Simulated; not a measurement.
Single-point calculation of C$_{2}$H$_{3}$AlF (charge −1)

- system: C$_{2}$H$_{3}$AlF, charge −1
- method: RKS PBE0-D4/def2-TZVPPD

The geometry comes from this level: PBE0-D4/def2-TZVPD.

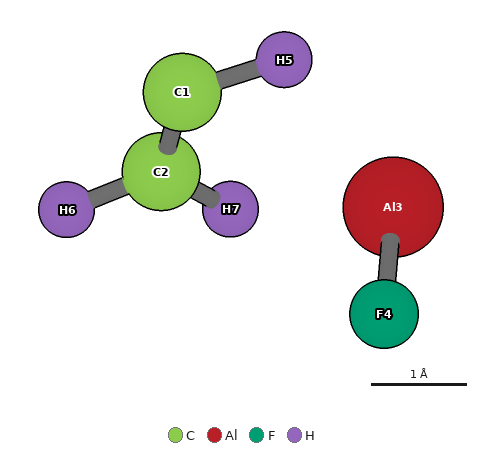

The structure as given in the input (ball-and-stick view, seen at a tilt; atoms are numbered from 1 in the order of the input). Sticks mark near contacts.

## The input
```yaml
crystal:
  periodic: [false, false, false]
  atoms:
    - {symbol: C, position_ang: [-0.151029, 1.131209, 0.833426]}
    - {symbol: C, position_ang: [-1.137283, 0.891277, -0.038068]}
    - {symbol: Al, position_ang: [0.374733, -1.083843, -0.399344]}
    - {symbol: F, position_ang: [-0.143059, -2.106181, 0.866948]}
    - {symbol: H, position_ang: [0.847419, 0.644050, 0.605514]}
    - {symbol: H, position_ang: [-2.138738, 1.300093, 0.111286]}
    - {symbol: H, position_ang: [-1.111756, 0.289818, -0.995111]}
basis:
  gaussian: {orbitals: "def2-TZVPPD.json"}
total_charge: -1
hamiltonian: {xc: pbe0, dispersion: d4}
output: {orbitals: {seedname: orbitals}}
```

Machine: 2 threads of Arm Neoverse V2, 23 GiB of memory available, shared host.

Launch command:
```bash
dft run in.yaml --threads 2 --pin off --events-out ev --progress --plain --max-ram 4352MiB
```

## Output
```
Functional definition: PBE0
  name "PBE0"
  cite "Adamo & Barone, J. Chem. Phys. 110, 6158 (1999) doi:10.1063/1.478522"
  cite "Perdew, Burke & Ernzerhof, Phys. Rev. Lett. 77, 3865 (1996) doi:10.1103/PhysRevLett.77.3865"
  parent pbe
  parameter a = 0.25
  parameter kappa = 0.804
  parameter beta = 0.06672455060314922
  exchange = (1 - a)*pbe_x(kappa = kappa, mu = beta*pi^2/3) + a*exact_x
  correlation = pbe_c(beta = beta)
1033 factors; their error is unknown
mean field evaluation 1: about -11426.9036 eV, gradient 3.6e1 eV
mean field evaluation 2: about -11410.6240 eV, gradient 7.5e1 eV
mean field evaluation 4: about -11430.3259 eV, gradient 8.7e0 eV
mean field evaluation 8: about -11430.5124 eV, gradient 1.7e-1 eV
mean field evaluation 16: about -11430.5390 eV, gradient 9.7e-5 eV
mean field -11430.53899703 eV, -420.0645602431 hartree, gradient 3.2e-5 eV, S^2 0.000000; 0 other end points of the search recorded, 0 dependent functions left out
reference -11430.53903480 eV, -420.0645616314 hartree; 19, 19 occupied and 194, 194 virtual orbitals, 1033 factors
Total energy: -11430.67014729 eV, -420.0693799264 hartree
```

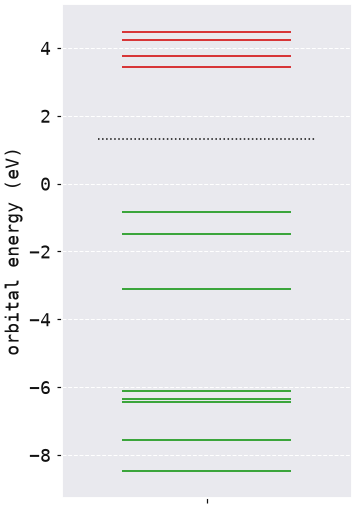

Orbital energies near the frontier; the dotted line parts filled from empty levels, and levels within 0.02 eV of each other stand side by side. Highest filled −0.84 eV, lowest empty 3.45 eV, 4.29 eV apart.

## Summary

```csv
quantity,value
outcome,converged
total energy,−11430.6701 eV
mean-field energy,−11430.5390 eV
dispersion energy,−0.1311 eV
SCF solution under orbital rotations,stable
HOMO,−0.84 eV
LUMO,3.45 eV
wall time,2.7 s (CPU time 5.2 s)
peak memory,0.45 GiB
```
